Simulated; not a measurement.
# B_Al (−1) in a 54-atom cell of AlN (F-43m)

Wanted: the geometry of B_Al at charge −1 in AlN (F-43m), and the states that it brings. We take a cell of 54 host atoms with 1 Al taken out and 1 B put in.

Method: plane-wave PAW DFT, r2SCAN; relaxation and single points of a defect supercell at fixed charge in a uniform background.

## (1) The starting structure

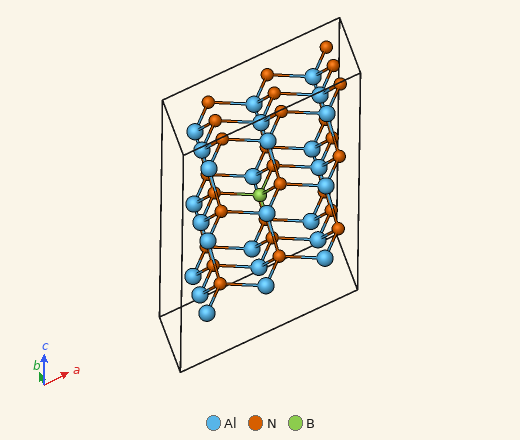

The starting structure, seen slightly off an axis (aluminium blue, nitrogen orange, boron green).

The cell holds 54 atoms: 26 Al, 27 N and 1 B. Its edges and angles: a = 9.269 Å, b = 9.269 Å, c = 9.269 Å, α = 60.0°, β = 60.0°, γ = 60.0°. It derives from AlN (space group F-43m). Nearest the centre at fractional (0.333, 0.667, 0.667): B35 at 0.00 Å, N34 at 1.89 Å, N30 at 1.89 Å, N18 at 1.89 Å, N36 at 1.89 Å, Al23 at 3.09 Å, Al31 at 3.09 Å, Al5 at 3.09 Å. The cell carries charge −1.

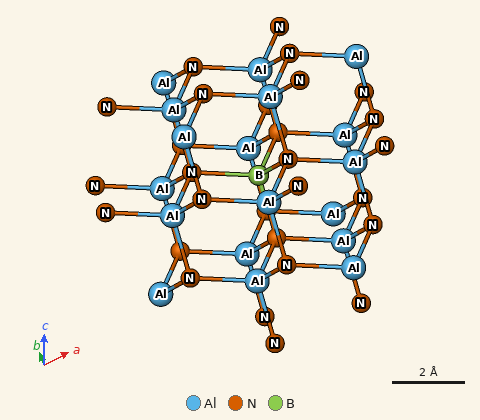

The atoms within 5 Å of the centre.

As a file:

```xyz
54
Lattice="0.0000 6.5542 6.5542 6.5542 0.0000 6.5542 6.5542 6.5542 0.0000" Properties=species:S:1:pos:R:3 pbc="T T T"
Al    0.0000    0.0000    0.0000
N     1.0924    1.0924    1.0924
Al    2.1847    2.1847    0.0000
N     3.2771    3.2771    1.0924
Al    4.3695    4.3695    0.0000
N     5.4618    5.4618    1.0924
Al    2.1847    0.0000    2.1847
N     3.2771    1.0924    3.2771
Al    4.3695    2.1847    2.1847
N     5.4618    3.2771    3.2771
Al    6.5542    4.3695    2.1847
N     7.6466    5.4618    3.2771
Al    4.3695    0.0000    4.3695
N     5.4618    1.0924    5.4618
Al    6.5542    2.1847    4.3695
N     7.6466    3.2771    5.4618
Al    8.7389    4.3695    4.3695
N     9.8313    5.4618    5.4618
Al    0.0000    2.1847    2.1847
N     1.0924    3.2771    3.2771
Al    2.1847    4.3695    2.1847
N     3.2771    5.4618    3.2771
Al    4.3695    6.5542    2.1847
N     5.4618    7.6466    3.2771
Al    2.1847    2.1847    4.3695
N     3.2771    3.2771    5.4618
Al    4.3695    4.3695    4.3695
N     5.4618    5.4618    5.4618
Al    6.5542    6.5542    4.3695
N     7.6466    7.6466    5.4618
Al    4.3695    2.1847    6.5542
N     5.4618    3.2771    7.6466
Al    6.5542    4.3695    6.5542
N     7.6466    5.4618    7.6466
B     8.7389    6.5542    6.5542
N     9.8313    7.6466    7.6466
Al    0.0000    4.3695    4.3695
N     1.0924    5.4618    5.4618
Al    2.1847    6.5542    4.3695
N     3.2771    7.6466    5.4618
Al    4.3695    8.7389    4.3695
N     5.4618    9.8313    5.4618
Al    2.1847    4.3695    6.5542
N     3.2771    5.4618    7.6466
Al    4.3695    6.5542    6.5542
N     5.4618    7.6466    7.6466
Al    6.5542    8.7389    6.5542
N     7.6466    9.8313    7.6466
Al    4.3695    4.3695    8.7389
N     5.4618    5.4618    9.8313
Al    6.5542    6.5542    8.7389
N     7.6466    7.6466    9.8313
Al    8.7389    8.7389    8.7389
N     9.8313    9.8313    9.8313
```

The host's dielectric constants go in as inputs: 4.64 for the electrons alone, 8.51 with the ions, computed on the host (DFPT, PBEsol, on the r2SCAN cell), and a cell off the functional's own equilibrium shifts the ionic part.

The cell's shortest repeat is 9.3 Å.

The total moment is held at 1 μB.

## (2) Geometry, r2SCAN

Each atom starts 0.05 Å or so off its site in a random direction: a symmetric start keeps its symmetry, and would miss off-centre moves and Jahn–Teller distortions. Forces are taken at one point at (¼, ¼, ¼). The cell holds 1 electron more than the neutral one, with a uniform background that keeps it neutral on the whole. The electron count is odd, so at least one spin is unpaired; this run locks the moment at 1 μB.

The input, qm1_M1.relax/input.yaml:

```yaml
crystal:
  lattice:
    - [0.0, 6.55418986, 6.55418986]
    - [6.55418986, 0.0, 6.55418986]
    - [6.55418986, 6.55418986, 0.0]
  atoms:
    - { symbol: Al, position: [0.0, 0.0, 0.0] }
    - { symbol: "N", position: [0.08333333, 0.08333333, 0.08333333] }
    - { symbol: Al, position: [0.0, 0.0, 0.33333333] }
    - { symbol: "N", position: [0.08333333, 0.08333333, 0.41666667] }
    - { symbol: Al, position: [0.0, 0.0, 0.66666667] }
    - { symbol: "N", position: [0.08333333, 0.08333333, 0.75] }
    - { symbol: Al, position: [0.0, 0.33333333, 0.0] }
    - { symbol: "N", position: [0.08333333, 0.41666667, 0.08333333] }
    - { symbol: Al, position: [0.0, 0.33333333, 0.33333333] }
    - { symbol: "N", position: [0.08333333, 0.41666667, 0.41666667] }
    - { symbol: Al, position: [0.0, 0.33333333, 0.66666667] }
    - { symbol: "N", position: [0.08333333, 0.41666667, 0.75] }
    - { symbol: Al, position: [0.0, 0.66666667, 0.0] }
    - { symbol: "N", position: [0.08333333, 0.75, 0.08333333] }
    - { symbol: Al, position: [0.0, 0.66666667, 0.33333333] }
    - { symbol: "N", position: [0.08333333, 0.75, 0.41666667] }
    - { symbol: Al, position: [0.0, 0.66666667, 0.66666667] }
    - { symbol: "N", position: [0.08333333, 0.75, 0.75] }
    - { symbol: Al, position: [0.33333333, 0.0, 0.0] }
    - { symbol: "N", position: [0.41666667, 0.08333333, 0.08333333] }
    - { symbol: Al, position: [0.33333333, 0.0, 0.33333333] }
    - { symbol: "N", position: [0.41666667, 0.08333333, 0.41666667] }
    - { symbol: Al, position: [0.33333333, 0.0, 0.66666667] }
    - { symbol: "N", position: [0.41666667, 0.08333333, 0.75] }
    - { symbol: Al, position: [0.33333333, 0.33333333, 0.0] }
    - { symbol: "N", position: [0.41666667, 0.41666667, 0.08333333] }
    - { symbol: Al, position: [0.33333333, 0.33333333, 0.33333333] }
    - { symbol: "N", position: [0.41666667, 0.41666667, 0.41666667] }
    - { symbol: Al, position: [0.33333333, 0.33333333, 0.66666667] }
    - { symbol: "N", position: [0.41666667, 0.41666667, 0.75] }
    - { symbol: Al, position: [0.33333333, 0.66666667, 0.0] }
    - { symbol: "N", position: [0.41666667, 0.75, 0.08333333] }
    - { symbol: Al, position: [0.33333333, 0.66666667, 0.33333333] }
    - { symbol: "N", position: [0.41666667, 0.75, 0.41666667] }
    - { symbol: B, position: [0.33333333, 0.66666667, 0.66666667] }
    - { symbol: "N", position: [0.41666667, 0.75, 0.75] }
    - { symbol: Al, position: [0.66666667, 0.0, 0.0] }
    - { symbol: "N", position: [0.75, 0.08333333, 0.08333333] }
    - { symbol: Al, position: [0.66666667, 0.0, 0.33333333] }
    - { symbol: "N", position: [0.75, 0.08333333, 0.41666667] }
    - { symbol: Al, position: [0.66666667, 0.0, 0.66666667] }
    - { symbol: "N", position: [0.75, 0.08333333, 0.75] }
    - { symbol: Al, position: [0.66666667, 0.33333333, 0.0] }
    - { symbol: "N", position: [0.75, 0.41666667, 0.08333333] }
    - { symbol: Al, position: [0.66666667, 0.33333333, 0.33333333] }
    - { symbol: "N", position: [0.75, 0.41666667, 0.41666667] }
    - { symbol: Al, position: [0.66666667, 0.33333333, 0.66666667] }
    - { symbol: "N", position: [0.75, 0.41666667, 0.75] }
    - { symbol: Al, position: [0.66666667, 0.66666667, 0.0] }
    - { symbol: "N", position: [0.75, 0.75, 0.08333333] }
    - { symbol: Al, position: [0.66666667, 0.66666667, 0.33333333] }
    - { symbol: "N", position: [0.75, 0.75, 0.41666667] }
    - { symbol: Al, position: [0.66666667, 0.66666667, 0.66666667] }
    - { symbol: "N", position: [0.75, 0.75, 0.75] }
  host:
    repeats: [3, 3, 3]
    atoms:
      - { symbol: Al, position: [0.0, 0.0, 0.0] }
      - { symbol: "N", position: [0.25, 0.25, 0.25] }
total_charge: -1
basis:
  ecutwfc: 500
  xc_grid: 2
hamiltonian:
  xc: r2scan
  pseudopotentials: { kind: paw, paw: { folder: soft_1 } }
kpoints:
  mp_grid: { grid: [1, 1, 1], shift: [0.25, 0.25, 0.25] }
magnetization:
  spin_polarized: true
  initial_magnetization: 1
  spin_locking: { lock_magnetization: hard }
scf:
  occupations: { method: fixed }
  max_iter: 60
output:
  forces: true
  charged_corrections:
    epsilon: 4.64
    static_epsilon: 8.51
    defect_position: [0.333333, 0.666667, 0.666667]
relax:
  f_tol: 0.02
  max_steps: 80
  random_displacement: { amplitude: 0.05, seed: 9069 }
checkpoint:
  write: "../qm1_M1.relax.run"
  compress: false
  write_wavefunctions: true
  write_every: 100000
```

Launch:

```sh
$ dft run input.yaml --threads 4 --pin off --max-ram 7536MiB --backend cpu --events-out ev --progress --plain --runs-dir out
```

Numbers of over 12 decimals in the logs are rounded to 6 here.

Log:

```text
[... repeated set-up lines and file paths are left out, and long positions are rounded to six places ...]
Warning: This run holds its total moment fixed (magnetization.spin_locking.lock_magnetization: hard) and mixes its density by anderson or broyden (scf.mixing.algorithm, typed or taken by auto). [...]
Engine: dft, aarch64-unknown-linux-gnu
Pseudopotentials: kind: paw
Pseudopotential: Al, paw, valence charge 3, recommended cutoff 500 eV (meta_gga), soft_1/Al.paw
Pseudopotential: N, paw, valence charge 5, recommended cutoff 500 eV (meta_gga), soft_1/N.paw
Pseudopotential: B, paw, valence charge 3, recommended cutoff 500 eV (meta_gga), soft_1/B.paw
Functional definition: r2SCAN
  parameter k0 = 0.174
  parameter k1 = 0.065
  parameter a1 = 4.9479
  exchange = r2scan_x(k0 = k0, k1 = k1, a1 = a1)
  correlation = r2scan_c
Crystal: 54 atoms, lattice volume = 563.102 Å³
Basis set: ecut = 500 eV, 14331 PW (Γ), exchange–correlation on 144×144×144 points (8 copies of the dense FFT grid, shifted against one another)
Bands: 163, of which v1, the nominal top of the filled ones, is band 109 counted from 1 (108 counted from 0)
Symmetry: 1 space group operations
k-points: 1
Non-local potential: Al, projectors of the file, l = 0: 2, l = 1: 2, l = 2: 1
Non-local potential: N, projectors of the file, l = 0: 2, l = 1: 2, l = 2: 1
Non-local potential: B, projectors of the file, l = 0: 2, l = 1: 2, l = 2: 1
PAW form: soft (Blöchl's): semilocal exchange-correlation on the pseudo side does not see the compensation charge
PAW frozen core: Al, regenerated for the run's functional (the file was generated under x = pbe(κ = 0.804, μ = 0.219515), c = pbe(β = 0.066725))
PAW frozen core: N, regenerated for the run's functional (the file was generated under x = pbe(κ = 0.804, μ = 0.219515), c = pbe(β = 0.066725))
PAW frozen core: B, regenerated for the run's functional (the file was generated under x = pbe(κ = 0.804, μ = 0.219515), c = pbe(β = 0.066725))
PAW one-centre angular grid: Al, 302 points (default); XC on 160 Gauss nodes
PAW one-centre angular grid: N, 302 points (default); XC on 160 Gauss nodes
PAW one-centre angular grid: B, 302 points (default); XC on 223 of its mesh's 2233 points in the sphere
Initial density: superposition of atomic densities (chi_scale 0.1, normalization cell, long waves kept (reshape's long-wave potential 0.13 eV rms))
Starting moments: Σ|m| = 1 μB on 54 of 54 sites
Initial wavefunctions: pseudopotential atomic-orbital guess
Functional: x = r2scan, c = r2scan; τ floored in thin density (d = 2e-4 eV/Å³)
SCF iter   1: F=—  HF=-24691.056791 eV  |F-HF|=—  |Δ(HF+E_count)|=         —  Δρ=6.58e-2 (↑6.55e-2 ↓6.58e-2)  dr2=1.22e2  dr2_τ=3.55e0  dr2_m=3.91e-3  M=1.000 μB ∫|m|=1.001 μB  β_m=1.20  ethr=3.10e-3  ⟨swp⟩=5.0  Hψ=1084  notcnv=0  defer=102
preconditioner: auto → Resta (q_TF=auto, 2.327 Å⁻¹)  ε∞=3.3  [insulator: Δε(μ)=0.717 eV  Ē_g=15.188 eV  n_scr=112 (ndim 8)  ℏωp=23.1 eV  f_vac=0.000  ε∞_Penn≈3.3]
spin=Collinear: Resta preconditioning applied to the charge; magnetization (m = ρ↑ − ρ↓) channel mixes plain (no charge-response kernel on spin).
SCF iter   2: F=—  HF=-24667.620597 eV  |F-HF|=—  |Δ(HF+E_count)|=    2.34e1  Δρ=3.44e-2 (↑3.44e-2 ↓3.43e-2)  dr2=3.29e1  dr2_τ=2.68e-1  dr2_m=1.42e-3  M=1.000 μB ∫|m|=1.062 μB  β_m=1.20  ethr=3.10e-3  ⟨swp⟩=3.0  Hψ=578  notcnv=0  defer=102  κ⁻¹=1.0e0(r=1)
SCF iter   3: F=—  HF=-24664.190746 eV  |F-HF|=—  |Δ(HF+E_count)|=    3.43e0  Δρ=1.81e-2 (↑1.81e-2 ↓1.76e-2)  dr2=4.24e0  dr2_τ=4.68e-2  dr2_m=5.91e-3  M=1.000 μB ∫|m|=1.101 μB  β_m=1.20  ethr=3.10e-3  ⟨swp⟩=3.0  Hψ=465  notcnv=0  defer=102  κ⁻¹=6.0e-2(r=2)
SCF iter   4: F=—  HF=-24664.676600 eV  |F-HF|=—  |Δ(HF+E_count)|=   4.86e-1  Δρ=1.20e-2 (↑1.20e-2 ↓1.19e-2)  dr2=1.71e0  dr2_τ=2.27e-2  dr2_m=9.94e-4  M=1.000 μB ∫|m|=1.148 μB  β_m=1.20  ethr=1.95e-3  ⟨swp⟩=2.0  Hψ=349  notcnv=0  defer=103  κ⁻¹=6.4e-3(r=3)
SCF iter   5: F=—  HF=-24664.814501 eV  |F-HF|=—  |Δ(HF+E_count)|=   1.38e-1  Δρ=2.06e-3 (↑1.51e-3 ↓2.06e-3)  dr2=5.86e-2  dr2_τ=1.16e-3  dr2_m=2.89e-3  M=1.000 μB ∫|m|=1.192 μB  β_m=1.20  ethr=7.89e-4  ⟨swp⟩=3.5  Hψ=401  notcnv=0  defer=103  κ⁻¹=4.3e-4(r=4)
SCF iter   6: F=—  HF=-24664.839031 eV  |F-HF|=—  |Δ(HF+E_count)|=   2.45e-2  Δρ=9.18e-4 (↑8.98e-4 ↓9.18e-4)  dr2=1.69e-2  dr2_τ=1.65e-4  dr2_m=2.90e-4  M=1.000 μB ∫|m|=1.132 μB  β_m=1.20  ethr=2.70e-5  ⟨swp⟩=3.0  Hψ=451  notcnv=0  defer=105  κ⁻¹=1.2e-4(r=5)
SCF iter   7: F=—  HF=-24664.840990 eV  |F-HF|=—  |Δ(HF+E_count)|=   1.96e-3  Δρ=6.41e-4 (↑6.25e-4 ↓6.41e-4)  dr2=7.19e-3  dr2_τ=8.72e-5  dr2_m=4.08e-5  M=1.000 μB ∫|m|=1.141 μB  β_m=1.20  ethr=7.81e-6  ⟨swp⟩=2.5  Hψ=449  notcnv=0  defer=105  κ⁻¹=4.7e-5(r=6)
SCF iter   8: F=—  HF=-24664.841982 eV  |F-HF|=—  |Δ(HF+E_count)|=   9.91e-4  Δρ=2.87e-4 (↑2.87e-4 ↓2.77e-4)  dr2=1.06e-3  dr2_τ=1.66e-5  dr2_m=2.18e-5  M=1.000 μB ∫|m|=1.144 μB  β_m=1.20  ethr=3.31e-6  ⟨swp⟩=2.5  Hψ=450  notcnv=0  defer=105  κ⁻¹=6.9e-6(r=7)
SCF iter   9: F=—  HF=-24664.842392 eV  |F-HF|=—  |Δ(HF+E_count)|=   4.10e-4  Δρ=1.65e-4 (↑1.65e-4 ↓1.60e-4)  dr2=4.10e-4  dr2_τ=4.31e-6  dr2_m=5.34e-6  M=1.000 μB ∫|m|=1.138 μB  β_m=1.20  ethr=4.87e-7  ⟨swp⟩=2.0  Hψ=397  notcnv=0  defer=105  κ⁻¹=3.0e-6(r=8)
[...]
relax step   8: F+E_penalty+E_count = -24667.55657145 eV  Δ(F+E_penalty+E_count) = -4.937e-4 eV  max|allowed force component| = 3.703e-2 eV/Å  Δτ_max = 0.0029 Å  (7 SCF iters, accepted)
[...]
relax step   9: F+E_penalty+E_count = -24667.55672867 eV  Δ(F+E_penalty+E_count) = -1.572e-4 eV  max|allowed force component| = 1.928e-2 eV/Å  Δτ_max = 0.0021 Å  (6 SCF iters, accepted)
NSCF: frozen V_eff on 1 k-points
the band table was solved once a step of the walk had ended and its energy, with any forces and stress, was formed, with the checks that follow a solve (1910 applications of the Hamiltonian). They found nothing against the state; [...]
iter 1 solved again at ethr=6.16e-12 eV; its pass at ethr=3.10e-3 eV (dr2=1.34e-8 eV) is discarded
SCF iter   1: F=—  HF=-24667.556729 eV  |F-HF|=—  |Δ(HF+E_count)|=         —  Δρ=8.13e-7 (↑8.13e-7 ↓8.12e-7)  dr2=1.33e-8  dr2_τ=1.10e-10  dr2_m=1.67e-10  M=1.000 μB ∫|m|=1.107 μB  β_m=1.20  ethr=6.16e-12  ⟨swp⟩=1.0  Hψ=910  notcnv=0
SCF iter   2: F=-24667.556729 eV  HF=-24667.556729 eV  |F-HF|=1.26e-9  |Δ(HF+E_count)|=   1.59e-9  Δρ=5.81e-7 (↑5.80e-7 ↓5.81e-7)  dr2=7.27e-9  dr2_τ=4.60e-11  dr2_m=4.93e-12  M=1.000 μB ∫|m|=1.107 μB  ethr=6.15e-12  ⟨swp⟩=2.0  Hψ=551  notcnv=0
SCF 10 converged in 2 iterations: F = -24667.556729 eV  dr2 = 7.27e-9
NSCF: frozen V_eff on 1 k-points
the band table was solved once a step of the walk had ended and its energy, with any forces and stress, was formed, with the checks that follow a solve (1275 applications of the Hamiltonian). They found nothing against the state; [...]
SCF converged after 2 iterations
Stability not checked: this state was not tested for a lower state beside it, because the mixer in use, unlike msr1, does not test its closes by its own steps (another_mixer; see scf.mixing.algorithm and scf.lower_state_search)
Magnetization: 1.0000 μB (109.0000 up, 108.0000 down)
Absolute magnetization: 1.1091 μB (∫|ρ↑−ρ↓|, with the PAW one-centre terms)
Spin contamination: 0.0041 ħ² per cell (⟨S²⟩ above its minimum at these occupations)
Per-site moments (μB) at R_I (Å): [(0.000407601, 0.779270), (0.00205995, 0.777501), (0.00178185, 0.769312), [... 51 left out ...]
Free energy (F): -24667.556729 eV
Harris-Foulkes:  -24667.556729 eV  (|F-HF|=1.26e-9)
Internal energy: -24667.556729 eV  (E = F + TS)
E sigma→0 (E₀):  -24667.556729 eV
Fermi energy:    10.551820 (↑ 10.551820, ↓ 6.693361) eV
--- Per-component energies (eV) ---
  E_band       = 301.270113
  E_kinetic    = 4284.636400
  E_local      = -5734.811954  (includes V_loc(G=0)·N_el)
  E_nonlocal   = 1172.738699
  E_hartree    = 2132.641234
  E_xc         = -2598.112798
  E_vxc        = -3195.431605  (∫ρ·V_xc dr)
  E_paw        = -15937.733526  (= ΣΔE_a)
  E_vpaw       = -662.013903  (= ΣTr[D̂ρ^β])
  E_aug_tail   = -0.000086  (compensation charges beyond the density's cutoff)
  E_vtau       = 170.870203  (kinetic-family band-sum trace: ∫τ·v_τ [+ j·A + Jᵃ·Aᵃ] dr)
  E_ewald      = -7984.535196
  E_core_change = -2.379502  (= ΣΔE_core)
  E_smearing   = -0.000000  (= −TS)
  E_closure    = 0.000000  (closes the sum)
  E_deformation_potential = -16.996890  (in the stress; not in F)
  Σ components = -24667.556729   (vs F -24667.556729, Δ=0.00e0)
--- Forces (eV/Å), atoms counted from 1 ---
  atom   1  Al    -0.00191319     0.00210250    -0.00154696
  atom   2  N      0.00150133    -0.00107210     0.00175125
  [... 2 atoms left out ...]
  atom   5  Al     0.00022718     0.00017534    -0.00023494
  [... 7 atoms left out ...]
  atom  13  Al     0.00183300     0.00080425    -0.00009930
  [... 4 atoms left out ...]
  atom  18  N      0.00145539    -0.00440729    -0.00021776
  [... 4 atoms left out ...]
  atom  23  Al     0.00196220     0.00027308     0.00080771
  [... 6 atoms left out ...]
  atom  30  N     -0.00206653    -0.00309178     0.00081000
  atom  31  Al     0.00346027     0.00154097    -0.00196059
  [... 2 atoms left out ...]
  atom  34  N     -0.01155941    -0.01414591     0.01184091
  atom  35  B      0.01236505     0.01957618    -0.00827723
  atom  36  N     -0.00330439    -0.00713124    -0.00050624
  [... 16 atoms left out ...]
  atom  53  Al    -0.00144944     0.00004919     0.00231700
  [... 1 atom left out ...]
  max |Σ_I F_I| component: 1.60e-2 eV/Å
--- Charged-cell corrections in eV (Makov–Payne, q = -1.000 e, ε = 8.510) ---
  F (periodic)     = -24667.556729  (uncorrected; the corrections below are reported, never added to it)
  E_corr1          = +0.295917  (monopole, q²α_M/2εL)
  F Makov-Payne    = -24667.260812  (F + E_corr1; no measured alignment; for a localised charge, not one spread in a band: unchecked)
  no potential alignment in this run, which stands beside a crystal: run the host's input off dft write-host-input, and read the two finished runs by dft place-levels (neither reads a slab, a wire or a sheet, whose cell leaves a vacuum)
--- Band table (eV) ---
  k-point 0 ↑: bands = ["-9.0980", "-8.3815", "-8.0688", "-7.8757", [... 155 left out ...] "17.9189", "18.1175", "18.2878", "18.4606"]
  k-point 0 ↓: bands = ["-9.0763", "-8.3592", "-8.0503", "-7.8614", [... 155 left out ...] "17.9552", "18.1646", "18.3177", "18.4998"]
--- Relaxed structure (9 steps of the walk, 8 accepted, 0 SCFs on fresh bases) ---
  F+E_penalty+E_count = -24667.55672867 eV   max|allowed force component| = 1.928e-2 eV/Å
  atoms:
    - { symbol: Al, position: [0.000537, 0.000698, -0.002044] }
    - { symbol: N, position: [0.083672, 0.083612, 0.082334] }
    [... 2 atoms left out ...]
    - { symbol: Al, position: [0.006823, -0.004472, 0.665334] }
    [... 7 atoms left out ...]
    - { symbol: Al, position: [0.005301, 0.666333, -0.005223] }
    [... 4 atoms left out ...]
    - { symbol: N, position: [0.110207, 0.742183, 0.740574] }
    [... 4 atoms left out ...]
    - { symbol: Al, position: [0.332440, -0.004463, 0.665232] }
    [... 6 atoms left out ...]
    - { symbol: N, position: [0.403230, 0.450873, 0.742847] }
    - { symbol: Al, position: [0.333469, 0.666261, -0.005409] }
    [... 2 atoms left out ...]
    - { symbol: N, position: [0.409619, 0.742765, 0.438909] }
    - { symbol: B, position: [0.332279, 0.665348, 0.669571] }
    - { symbol: N, position: [0.408590, 0.741959, 0.739833] }
    [... 16 atoms left out ...]
    - { symbol: Al, position: [0.663890, 0.664948, 0.664671] }
    [... 1 atom left out ...]
```

Wall time 3 min (4 threads of Arm Neoverse V1, shared host); peak memory 1.8 GiB; 12 min of CPU time.

(Part 1 of 2 ends here.)

[Logs are printed without paths, hosts, clocks, repeated set-up lines and the standing remarks that a program may print on its own settings, such as how far it seeks lower states.]

[Hosts, paths, dates, database ids (printed as entryN), source tags and the programs' standing remarks are cut or masked in the printed files.]

[A defect's name tells the site on which it was built; relaxed atoms can leave that site.]

[For some hosts the program warned that the k-mesh of the response run may be too coarse for force constants and the static dielectric constant; such warnings are not shown here.]
